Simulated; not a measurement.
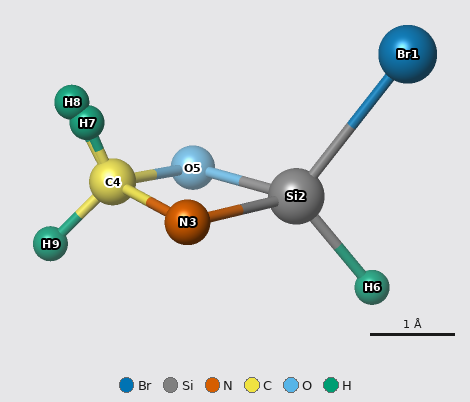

*The structure as given in the input (ball-and-stick view, seen at a tilt; atoms are numbered from 1 in the order of the input).*

**Single-point calculation, with input and output: CH₄BrNOSi**

System: CH₄BrNOSi.
Method: RKS B3LYP/pcseg-2.

Some settings of this run were made unusual or wrong on purpose. The geometry comes from this level: PBE0-D4/def2-TZVP.

Input
```yaml
crystal:
  periodic: [false, false, false]
  atoms:
    - {symbol: Br, position_ang: [-2.170430, 0.530073, 1.783374]}
    - {symbol: Si, position_ang: [-0.589319, 0.877526, 0.269480]}
    - {symbol: N, position_ang: [0.877581, 0.016267, 0.455279]}
    - {symbol: C, position_ang: [0.489929, -0.772284, -0.718650]}
    - {symbol: O, position_ang: [-0.694922, -0.050491, -1.100530]}
    - {symbol: H, position_ang: [-0.572857, 2.336648, 0.064118]}
    - {symbol: H, position_ang: [0.300242, -1.517193, -0.492410]}
    - {symbol: H, position_ang: [0.250242, -1.817193, -0.492410]}
    - {symbol: H, position_ang: [1.221306, -0.719740, -1.530597]}
basis:
  gaussian: {orbitals: pcseg-2}
hamiltonian: {xc: {name: B3LYP}}
```

Hardware: 4 threads of Arm Neoverse V1, 23 GiB of memory available, shared host.

Run as:
```bash
dft run in.yaml --threads 4 --pin off --events-out ev --progress --plain --max-ram 10444MiB
```

The program's output
```
Functional definition: B3LYP
  name "B3LYP"
  cite "Stephens, Devlin, Chabalowski & Frisch, J. Phys. Chem. 98, 11623 (1994) doi:10.1021/j100096a001"
  cite "Becke, Phys. Rev. A 38, 3098 (1988) doi:10.1103/PhysRevA.38.3098"
  cite "Lee, Yang & Parr, Phys. Rev. B 37, 785 (1988) doi:10.1103/PhysRevB.37.785"
  cite "Vosko, Wilk & Nusair, Can. J. Phys. 58, 1200 (1980) doi:10.1139/p80-159"
  parameter a0 = 0.2
  parameter ax = 0.72
  parameter ac = 0.81
  exchange = (1 - a0 - ax)*slater_x + ax*b88_x + a0*exact_x
  correlation = (1 - ac)*vwn_rpa_c + ac*lyp_c
1343 factors; their error is unknown
mean field evaluation 1: about -82536.8179 eV, gradient 7.1e1 eV
mean field evaluation 2: about -82459.2608 eV, gradient 1.5e2 eV
mean field evaluation 4: about -82546.3536 eV, gradient 1.8e1 eV
mean field evaluation 8: about -82546.9148 eV, gradient 1.2e-1 eV
mean field evaluation 16: about -82547.1981 eV, gradient 5.4e-4 eV
mean field -82547.19808468 eV, -3033.5535771116 hartree, gradient 1.7e-5 eV, S^2 0.000000; 0 other end points of the search recorded, 0 dependent functions left out
reference -82547.19835799 eV, -3033.5535871553 hartree; 37, 37 occupied and 186, 186 virtual orbitals, 1343 factors
Total energy: -82547.19835799 eV, -3033.5535871553 hartree
```

Outcome

| quantity | value |
| --- | --- |
| outcome | converged |
| total energy | −82547.1984 eV |
| SCF solution under orbital rotations | stable |
| wall time | 3.1 s (CPU time 12 s) |
| peak memory | 0.47 GiB |

Diagnosis

This input holds a deliberate fault: two atoms are placed far too close. The run converged all the same; its numbers are those of the faulty input and shouldn't be used.
